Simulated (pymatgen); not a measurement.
# Powder pattern of EuAg₄Sb₂

EuAg₄Sb₂ (space group R3̄m, No. 166), with a = 4.724 Å and c = 24.689 Å. What is shown is a simulation from the crystal structure: Cu Kα radiation (1.5418 Å), from 5° to 65°, kinematic theory, the atoms at rest. Lines under 0.5 % of the strongest are left out.

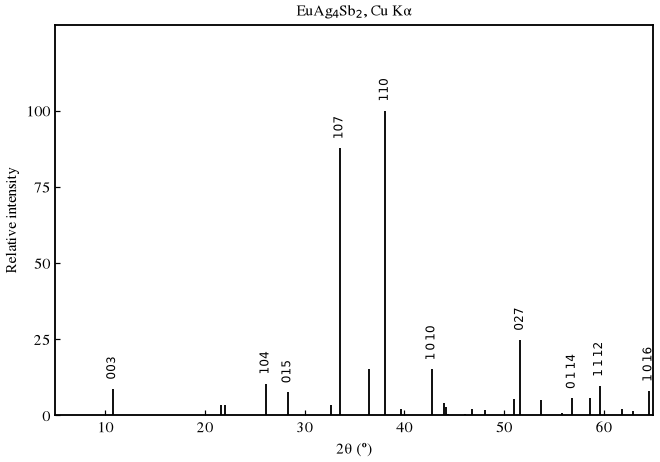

The highest line, (110), stands at 2θ = 38.10° (d = 2.362 Å). The next strongest, (107) at 33.55°, reaches 88 % of it. Three lines reach a fifth of the strongest: (107), (110) and (027). The first line, (003) at 10.75°, comes from the widest-spaced planes that reflect noticeably, 8.230 Å apart. Beyond 41° no line exceeds 25 %; atomic scattering factors for X-rays fall with angle.

The run (pymatgen, X-ray powder pattern, EuAg4Sb2) took 2.5 s on 1 thread of Intel Xeon 6975P-C (Granite Rapids), shared host.
